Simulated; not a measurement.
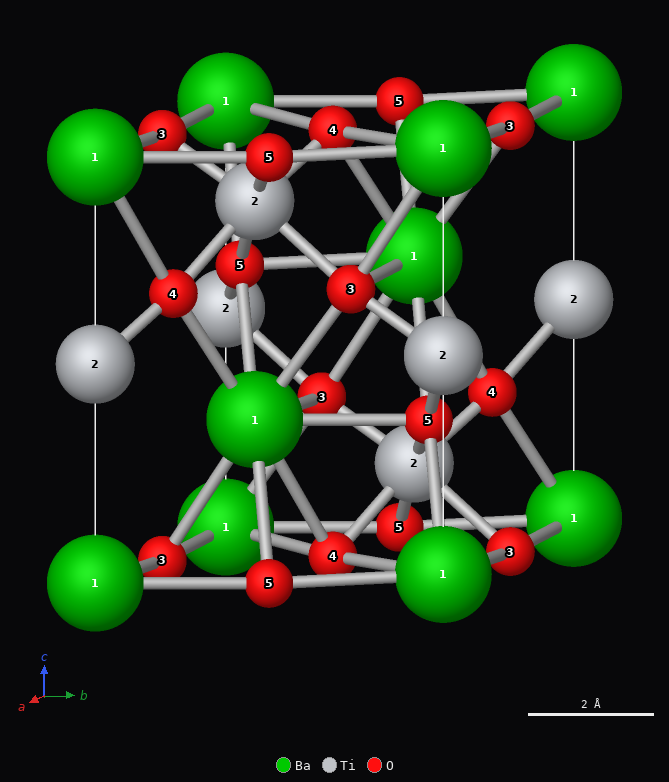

Figure 1. The structure (ball-and-stick view of the cell 3 times as large as that of the calculation, set on its symmetry axes, seen slightly off an axis; atoms are numbered from 1 in the order of the input). An atom can appear more than once, as a periodic image.

**BaTiO3: single-point calculation**

BaTiO3 (R3m, 5 atoms in the cell), computed with DFT r2SCAN, scalar-relativistic, plane waves, PAW, spin-polarised.

The structure derives from an entry of the Crystallography Open Database. It belongs to a series of runs on one base structure; here: large parallel starting moments. Figures and captions count atoms from 1; the log counts them from 0 in places.

Log:
```
Warning: where an SCF of this run starts from atoms to list the orders of its open shells, Ti (site 1, from 0) starts with 2.00 μB on its 3d shell, in the place of the 2.50 μB that the deck gives it: its open shells can hold no more by Hund's first rule. To start from spheres of the given moment, type scf.initial_density.shell_occupations: []
Engine: dft, x86_64-unknown-linux-gnu
Pseudopotentials: kind: paw
Pseudopotential: Ba, paw, valence charge 10, recommended cutoff 500 eV (meta_gga), Ba.paw
Pseudopotential: Ti, paw, valence charge 12, recommended cutoff 500 eV (meta_gga), Ti.paw
Pseudopotential: O, paw, valence charge 6, recommended cutoff 500 eV (meta_gga), O.paw
Functional definition: r2SCAN
  parameter k0 = 0.174
  parameter k1 = 0.065
  parameter a1 = 4.9479
  exchange = r2scan_x(k0 = k0, k1 = k1, a1 = a1)
  correlation = r2scan_c
Crystal: 5 atoms, lattice volume = 64.196 Å³
Basis set: ecut = 500 eV, 1647 PW (Γ), exchange–correlation on 120×120×120 points (64 copies of the dense FFT grid, shifted against one another)
Bands: 27, of which v1, the nominal top of the filled ones, is band 20 counted from 1 (19 counted from 0)
Symmetry: 6 space group operations
Space group: R3m (ITA 160), of the structure as read, at distance tolerance 4.0e-5 Å
Magnetic group: BNS 160.65 (UNI 1295), of the structure as read, at distance tolerance 4.0e-5 Å
k-points: 32 of 216 (time reversal used)
Non-local potential: Ba, projectors of the file, l = 0: 3, l = 1: 2, l = 2: 2, l = 3: 2
Non-local potential: Ti, projectors of the file, l = 0: 3, l = 1: 2, l = 2: 3, l = 3: 1
Non-local potential: O, projectors of the file, l = 0: 2, l = 1: 2, l = 2: 1
PAW form: soft (Blöchl's): semilocal exchange-correlation on the pseudo side does not see the compensation charge
PAW frozen core: Ba, regenerated for the run's functional (the file was generated under x = pbe(κ = 0.804, μ = 0.2195149727645171), c = pbe(β = 0.06672455060314922))
PAW frozen core: Ti, regenerated for the run's functional (the file was generated under x = pbe(κ = 0.804, μ = 0.2195149727645171), c = pbe(β = 0.06672455060314922))
PAW frozen core: O, regenerated for the run's functional (the file was generated under x = pbe(κ = 0.804, μ = 0.2195149727645171), c = pbe(β = 0.06672455060314922))
PAW one-centre angular grid: Ba, 302 points (default); XC on 160 Gauss nodes
PAW one-centre angular grid: Ti, 590 points (default); XC on 160 Gauss nodes
PAW one-centre angular grid: O, 302 points (default); XC on 160 Gauss nodes
Initial density: superposition of atomic densities (chi_scale 0.1, normalization cell, long waves kept (reshape's long-wave potential 0.00 eV rms))
Starting moments: Σ|m| = 2.5 μB on 1 of 5 sites
Initial wavefunctions: pseudopotential atomic-orbital guess
Functional: x = r2scan, c = r2scan; τ floored in thin density (d = 2e-4 eV/Å³)
SCF iter   1: F=—  HF=-10182.360990 eV  |F-HF|=—  |Δ(HF+E_count)|=         —  Δρ=6.32e-2 (↑6.32e-2 ↓4.05e-2)  dr2=1.81e0  dr2_τ=1.22e-1  dr2_m=1.27e0  M=0.000 μB ∫|m|=0.836 μB  β_m=0.30  ethr=3.10e-3  ⟨swp⟩=8.0  Hψ=9498  notcnv=0
Mixer restart at iter 1: flushing history
preconditioner: auto → Resta (q_TF=auto, 2.521 Å⁻¹)  ε∞=4.6  [insulator: Δε(μ)=2.173 eV  Ē_g=13.391 eV  σ=0.020 eV  W_gap=1.00  n_scr=18 (ndim 8)  ℏωp=25.4 eV  f_vac=0.000  D(μ)=0.00/eV (n_scr^D=0)  ε∞_Penn≈4.6]
spin=Collinear: Resta preconditioning applied to the charge; magnetization (m = ρ↑ − ρ↓) channel mixes plain (no charge-response kernel on spin).
SCF iter   2: F=—  HF=-10182.996166 eV  |F-HF|=—  |Δ(HF+E_count)|=   6.35e-1  Δρ=4.45e-2 (↑4.45e-2 ↓3.09e-2)  dr2=9.30e-1  dr2_τ=1.28e-2  dr2_m=6.62e-1  M=0.000 μB ∫|m|=0.779 μB  β_m=0.30  ethr=3.10e-3  ⟨swp⟩=2.3  Hψ=2710  notcnv=0  defer=153  κ⁻¹=1.0e0(r=1)
SCF iter   3: F=—  HF=-10183.608488 eV  |F-HF|=—  |Δ(HF+E_count)|=   6.12e-1  Δρ=1.64e-2 (↑1.11e-2 ↓1.64e-2)  dr2=1.24e-1  dr2_τ=4.65e-3  dr2_m=7.50e-2  M=0.000 μB ∫|m|=0.474 μB  β_m=0.30  ethr=2.32e-3  ⟨swp⟩=3.7  Hψ=3713  notcnv=0  defer=158  κ⁻¹=6.9e-2(r=2)
SCF iter   4: F=—  HF=-10183.802244 eV  |F-HF|=—  |Δ(HF+E_count)|=         —  Δρ=1.44e-2 (↑8.50e-3 ↓1.44e-2)  dr2=5.28e-2  dr2_τ=2.53e-3  dr2_m=6.58e-2  M=0.000 μB ∫|m|=0.204 μB  β_m=0.30  ethr=3.10e-4  ⟨swp⟩=2.6  Hψ=2620  notcnv=0  defer=164
Mixer restart at iter 4: flushing history
SCF iter   5: F=—  HF=-10183.813170 eV  |F-HF|=—  |Δ(HF+E_count)|=   1.09e-2  Δρ=1.04e-2 (↑6.99e-3 ↓1.04e-2)  dr2=2.63e-2  dr2_τ=8.78e-4  dr2_m=3.88e-2  M=0.000 μB ∫|m|=0.164 μB  β_m=0.30  ethr=1.32e-4  ⟨swp⟩=2.2  Hψ=2278  notcnv=0  defer=164  κ⁻¹=1.0e0(r=1)
SCF iter   6: F=—  HF=-10183.828859 eV  |F-HF|=—  |Δ(HF+E_count)|=   1.57e-2  Δρ=3.02e-3 (↑3.02e-3 ↓1.63e-3)  dr2=2.89e-3  dr2_τ=9.27e-5  dr2_m=2.56e-3  M=0.000 μB ∫|m|=0.061 μB  β_m=0.30  ethr=6.57e-5  ⟨swp⟩=3.0  Hψ=3544  notcnv=0  defer=164  κ⁻¹=8.8e-3(r=2)
SCF iter   7: F=—  HF=-10183.830136 eV  |F-HF|=—  |Δ(HF+E_count)|=   1.28e-3  Δρ=1.25e-3 (↑1.25e-3 ↓9.32e-4)  dr2=4.50e-4  dr2_τ=2.58e-5  dr2_m=5.52e-4  M=0.000 μB ∫|m|=0.032 μB  β_m=0.30  ethr=7.24e-6  ⟨swp⟩=2.5  Hψ=3190  notcnv=0  defer=163  κ⁻¹=4.7e-3(r=3)
SCF iter   8: F=—  HF=-10183.830494 eV  |F-HF|=—  |Δ(HF+E_count)|=   3.57e-4  Δρ=6.15e-4 (↑3.70e-4 ↓6.15e-4)  dr2=4.60e-5  dr2_τ=5.70e-6  dr2_m=1.28e-4  M=0.000 μB ∫|m|=0.014 μB  β_m=0.30  ethr=1.13e-6  ⟨swp⟩=2.1  Hψ=3197  notcnv=0  defer=163  κ⁻¹=4.1e-4(r=4)
SCF iter   9: F=—  HF=-10183.830678 eV  |F-HF|=—  |Δ(HF+E_count)|=   1.85e-4  Δρ=1.52e-4 (↑1.52e-4 ↓1.06e-4)  dr2=4.42e-6  dr2_τ=3.99e-7  dr2_m=7.93e-6  M=0.000 μB ∫|m|=0.003 μB  β_m=0.30  ethr=1.15e-7  ⟨swp⟩=2.0  Hψ=3285  notcnv=0  defer=163  κ⁻¹=3.0e-5(r=5)
SCF iter  10: F=—  HF=-10183.830681 eV  |F-HF|=—  |Δ(HF+E_count)|=   2.57e-6  Δρ=8.10e-5 (↑8.10e-5 ↓5.90e-5)  dr2=2.18e-6  dr2_τ=1.40e-7  dr2_m=1.89e-6  M=0.000 μB ∫|m|=0.002 μB  β_m=0.30  ethr=1.10e-8  ⟨swp⟩=2.0  Hψ=2688  notcnv=0  defer=163  κ⁻¹=1.8e-5(r=6)
SCF iter  11: F=—  HF=-10183.830681 eV  |F-HF|=—  |Δ(HF+E_count)|=   6.66e-7  Δρ=2.45e-5 (↑1.99e-5 ↓2.45e-5)  dr2=3.34e-7  dr2_τ=1.27e-8  dr2_m=1.89e-7  M=0.000 μB ∫|m|=0.000 μB  β_m=0.30  ethr=5.45e-9  ⟨swp⟩=2.0  Hψ=3008  notcnv=0  defer=163  κ⁻¹=9.6e-7(r=7)
SCF iter  12: F=—  HF=-10183.830682 eV  |F-HF|=—  |Δ(HF+E_count)|=   4.99e-7  Δρ=8.66e-6 (↑8.66e-6 ↓8.12e-6)  dr2=3.92e-8  dr2_τ=2.37e-9  dr2_m=2.47e-8  M=0.000 μB ∫|m|=0.000 μB  β_m=0.30  ethr=8.35e-10  ⟨swp⟩=2.2  Hψ=2847  notcnv=0  defer=163  κ⁻¹=1.6e-7(r=8)
SCF iter  13: F=—  HF=-10183.830682 eV  |F-HF|=—  |Δ(HF+E_count)|=   4.70e-8  Δρ=4.28e-6 (↑4.28e-6 ↓4.17e-6)  dr2=2.35e-8  dr2_τ=5.69e-10  dr2_m=2.38e-9  M=0.000 μB ∫|m|=0.000 μB  β_m=0.30  ethr=9.81e-11  ⟨swp⟩=2.5  Hψ=2726  notcnv=0  defer=163  κ⁻¹=5.1e-8(r=8)
SCF iter  14: F=—  HF=-10183.830682 eV  |F-HF|=—  |Δ(HF+E_count)|=   1.01e-8  Δρ=6.98e-7 (↑6.98e-7 ↓4.74e-7)  dr2=3.92e-10  dr2_τ=1.92e-11  dr2_m=8.50e-11  M=0.000 μB ∫|m|=0.000 μB  β_m=0.30  ethr=5.88e-11  ⟨swp⟩=2.0  Hψ=2978  notcnv=0  defer=163  κ⁻¹=1.6e-7(r=8)
SCF iter  15: F=-10183.830682 eV  HF=-10183.830682 eV  |F-HF|=3.18e-9  |Δ(HF+E_count)|=   3.18e-9  Δρ=1.18e-6 (↑1.18e-6 ↓1.08e-6)  dr2=4.24e-9  dr2_τ=5.25e-11  dr2_m=4.37e-12  M=0.000 μB ∫|m|=0.000 μB  ethr=1.00e-12  ⟨swp⟩=8.3  Hψ=7575  notcnv=0
SCF 1 converged in 15 iterations: F = -10183.830682 eV  dr2 = 4.24e-9
  greatest PAW one-centre occupation: 0.999 electrons in one spin orbital (limit 2), on the Ti atom at site 1 (counted from 0), in its partial waves of l = 0
```

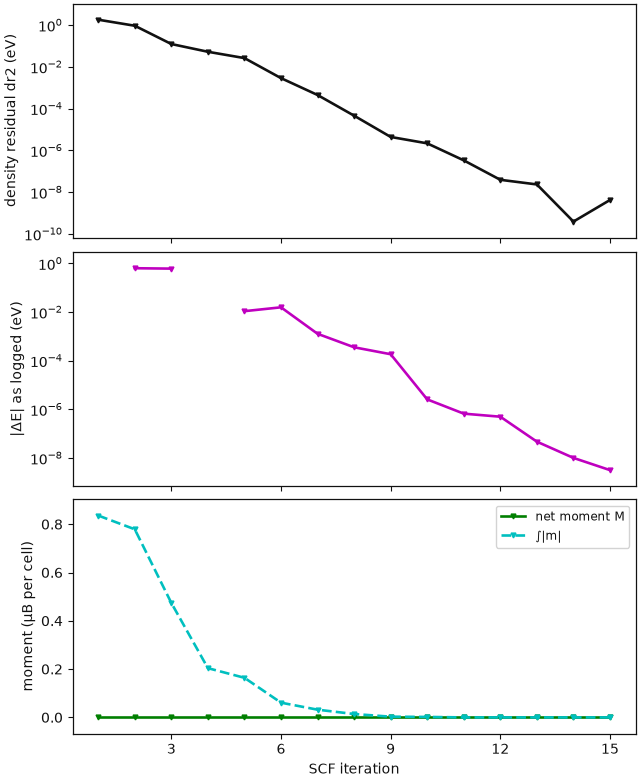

Figure 2. Convergence of the self-consistent field: density residual dr2, size of the energy change and magnetic moment against the SCF iteration. The residual comes down, with one marked jump up, by a factor of about 10, at step 15. The net moment stays at 0.0 μB per cell, and ∫|m| falls to zero.

```
WARN: the starting moments were not kept: the SCF closed with an absolute magnetisation of 3.9e-6 μB, where they sum to 2.5 μB in size (1 site). That is at most 0.1 of that sum. Measured as dr2_m measures the in/out step, that magnetisation stands 3.3e-12 eV from none, at or under the dr2_threshold of 1.0e-7 eV: it is no larger than a step whose dr2_m would equal this threshold. The system may hold no moment; this SCF shows only that its start led to no more than that. To try another start: raise the starting moments (crystal.atoms[].spin, magnetization.per_species, magnetization.initial_magnetization, or on a non-collinear deck that types none of these the spinor_matrix: blocks that start its atoms; where the total moment is fixed, keep their sum and leave initial_magnetization as it is; typed ones take the place of any that the run laid by itself, positive ones on a crystal's lanthanoids without a Hubbard term where scf.initial_density.shell_occupations: [] is typed) or, if the notice of its spin-set hold's release reads "site moments contracting" or "site moments show no strong build", lengthen the hold (scf.mixing.spin_hold: { on: { confirm: 4 } }). Each may lead to a state that holds a moment. A second SCF, from the converged charge density, with the starting moments and any scf.initial_density.shell_occupations laid on it anew, would have followed, and was not run: the deck does not ask for one (magnetization.retry_lost_moments is false, the default). To let it run, set magnetization.retry_lost_moments: true and run the deck again, where that key's refused combinations let it; where memory then withholds it, that run's warning says so.
this state was not tested for a lower state beside it, because the mixer in use, unlike msr1, does not test its closes by its own steps (another_mixer; see scf.mixing.algorithm and scf.lower_state_search)
SCF converged after 15 iterations
Magnetization: 0.0000 μB (20.0000 up, 20.0000 down)
Absolute magnetization: 0.0000 μB (∫|ρ↑−ρ↓|, with the PAW one-centre terms)
Spin contamination: 0.0000 ħ² per cell (⟨S²⟩ above its minimum at these occupations)
Per-site moments (μB) at R_I (Å): [(3.143307707560694e-8, 1.150077646703902), (6.996470246750036e-7, 0.7737503776574036), (-6.213656648134805e-7, 0.7737503776574036), (-6.213656648867844e-7, 0.7737503776574038), (-6.213656649480781e-7, 0.7737503776574038)]
Free energy (F): -10183.830682 eV
Harris-Foulkes:  -10183.830682 eV  (|F-HF|=3.18e-9)
Internal energy: -10183.830682 eV  (E = F + TS)
E sigma→0 (E₀):  -10183.830682 eV
Fermi energy:    11.306922 eV
--- Per-component energies (eV) ---
  E_band       = -173.566714
  E_kinetic    = 975.402289
  E_local      = -2117.834774  (includes V_loc(G=0)·N_el)
  E_nonlocal   = 199.858135
  E_hartree    = 829.235784
  E_xc         = -475.634755
  E_vxc        = -604.749253  (∫ρ·V_xc dr)
  E_paw        = -6785.421254  (= ΣΔE_a)
  E_vpaw       = -321.537944  (= ΣTr[D̂ρ^β])
  E_aug_tail   = 0.003066  (compensation charges beyond the density's cutoff)
  E_vtau       = 36.819126  (kinetic-family band-sum trace: ∫τ·v_τ [+ j·A + Jᵃ·Aᵃ] dr)
  E_ewald      = -2809.160310
  E_core_change = -0.278864  (= ΣΔE_core)
  E_smearing   = -0.000000  (= −TS)
  E_closure    = 0.000000  (closes the sum)
  Σ components = -10183.830682   (vs F -10183.830682, Δ=0.00e0)
--- Forces (eV/Å), atoms counted from 1 ---
  atom   1  Ba     0.00000000    -0.00000000     0.08864459
  atom   2  Ti    -0.00000000     0.00000000    -0.01251439
  atom   3  O      0.00000000    -0.10392192    -0.02541144
  atom   4  O     -0.08999902     0.05196096    -0.02541144
  atom   5  O      0.08999902     0.05196096    -0.02541144
  max |Σ_I F_I| component: 1.04e-4 eV/Å
--- Stress (GPa, compression-positive) ---
        1.928651      -0.000000      -0.000000
       -0.000000       1.928651      -0.000000
       -0.000000      -0.000000       1.770713
  P = ⅓ Tr σ = 1.8760 GPa (18.760 kbar)
--- Band table (eV; the first three rows and the last of 64) ---
  k-point 0 ↑: bands = ["-48.5757", "-23.7684", "-23.7684", "-23.7657", "-15.3713", "-7.8341", "-7.2146", "-7.2146", "-0.1461", "-0.1461", "-0.1453", "7.6826", "7.6826", "7.6911", "8.5881", "8.5881", "8.8073", "9.4560", "9.5661", "9.5661", "12.6916", "12.6916", "12.8158", "14.7692", "14.7692", "15.6527", "15.6527"]
  k-point 1 ↑: bands = ["-48.5755", "-23.7821", "-23.7679", "-23.7659", "-15.3392", "-7.8553", "-7.2070", "-7.1816", "-0.1051", "-0.1042", "-0.0476", "7.2254", "7.6088", "7.6236", "8.3236", "8.3565", "8.6579", "9.0261", "9.4399", "9.4723", "12.7342", "13.0534", "13.0855", "14.7665", "15.4148", "16.1306", "16.1688"]
  k-point 2 ↑: bands = ["-48.5750", "-23.8107", "-23.7668", "-23.7649", "-15.2733", "-7.9805", "-7.1919", "-7.0168", "-0.0201", "-0.0167", "0.1456", "6.3640", "7.3778", "7.3916", "7.9848", "8.0306", "8.3791", "8.4922", "9.1456", "9.2075", "12.7991", "13.7295", "13.8184", "14.7543", "16.2602", "17.1294", "17.4112"]
  k-point 31 ↓: bands = ["-48.5729", "-23.8198", "-23.8198", "-23.8166", "-15.0892", "-6.9847", "-6.9757", "-6.9757", "-0.8590", "-0.8590", "-0.8544", "5.5508", "6.1596", "6.1596", "7.5710", "7.5710", "7.6091", "9.9081", "9.9081", "9.9224", "14.6675", "14.8061", "14.8061", "17.2884", "17.2884", "17.5023", "18.5603"]
--- Löwdin populations: 5 sites ---
  site symbol       q [e]    m [muB]
     0     Ba      8.2160     0.0000
     1     Ti     10.7154     0.0000
     2      O      6.9098    -0.0000
     3      O      6.9098    -0.0000
     4      O      6.9098    -0.0000
  spilling = 0.008479 (of n_electrons = 40.000000)
```

File populations.tsv:
```
# site	symbol	l	j	q_up	q_dn
# orbitals = lowdin
# n_electrons = 40.000000
# spilling = 0.008479
0	Ba	0_5S	-	0.962446	0.962446
0	Ba	0_6S	-	0.170310	0.170310
0	Ba	1_5P	-	2.975232	2.975232
1	Ti	0_3S	-	0.953840	0.953840
1	Ti	0_4S	-	0.242063	0.242063
1	Ti	1_3P	-	2.991993	2.991993
1	Ti	2_3D	-	1.169798	1.169797
2	O	0_2S	-	0.900486	0.900486
2	O	1_2P	-	2.554424	2.554425
3	O	0_2S	-	0.900486	0.900486
3	O	1_2P	-	2.554424	2.554425
4	O	0_2S	-	0.900486	0.900486
4	O	1_2P	-	2.554424	2.554425
```

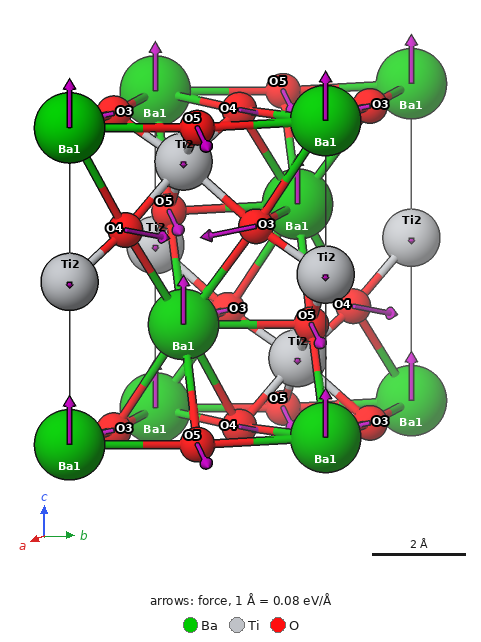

Figure 3. Forces on the atoms as pink arrows (ball-and-stick view of the cell 3 times as large as that of the calculation, set on its symmetry axes, seen slightly off an axis; atoms are numbered from 1 in the order of the input). The largest act on all 3 O atoms (0.11 eV/Å); Ba1 (0.09 eV/Å). The geometry is not a stationary point of this energy.

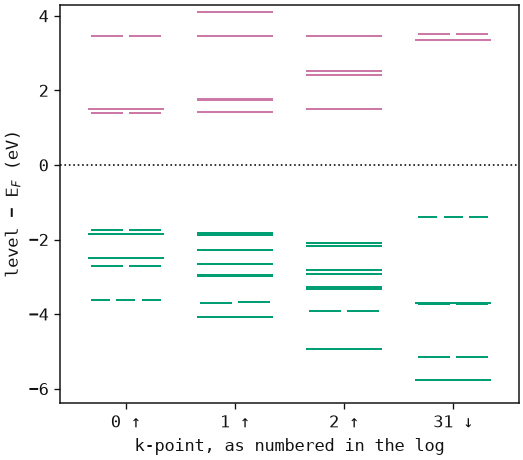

Figure 4. Kohn–Sham levels near the Fermi level (dotted) at the few k-points that the log prints; levels within 0.02 eV of each other stand side by side. Among these points the highest filled and lowest empty levels are 2.77 eV apart, which is the gap on the mesh.

This output came from the following input.

Input file:
```yaml
crystal:
  lattice:
    - [2.8276681575, 1.6325549719, 2.317731608]
    - [-2.8276681575, 1.6325549719, 2.317731608]
    - [0.0, -3.2651099438, 2.317731608]
  atoms:
    - { symbol: Ba, position: [0.0, 0.0, 0.0] }
    - { symbol: Ti, position: [0.514, 0.514, 0.514], spin: 2.5 }
    - { symbol: O, position: [0.4916, 0.4916, 0.9815] }
    - { symbol: O, position: [0.4916, 0.9815, 0.4916] }
    - { symbol: O, position: [0.9815, 0.4916, 0.4916] }
basis:
  ecutwfc: 500
kpoints:
  mp_grid: { grid: [6, 6, 6] }
hamiltonian:
  xc: r2scan
scf:
  occupations: { method: gaussian, width: 0.02 }
output:
  forces: true
  stress: true
  eigenvalues: true
  populations: true
magnetization:
  spin_polarized: true
```

Launch command:
```bash
dft run input.yaml --threads 1 --pin off --max-ram 2560MiB --backend cpu --events-out ev --progress --plain --runs-dir out
```

Summary:

| quantity | value |
| --- | --- |
| outcome | converged |
| space group (tolerance 0.01 Å) | R3m (160) |
| electrons treated | 40 |
| free energy | −10183.8307 eV |
| Fermi energy | 11.307 eV |
| gap on the k-point mesh | 2.77 eV |
| net moment of the cell | 0.00 μB |
| integrated absolute moment | 0.00 μB |
| pressure | 1.88 GPa |
| largest force (length of the vector) | 0.107 eV/Å |
| hardware | 1 thread of Intel Xeon (Sapphire Rapids), 192 GiB of memory available, shared host |
| wall time | 33 s |
| peak memory | 0.54 GiB |

The electronic state found may not be the lowest one. Warnings of the run: some starting moments were not kept; the state was not tested for a lower one.
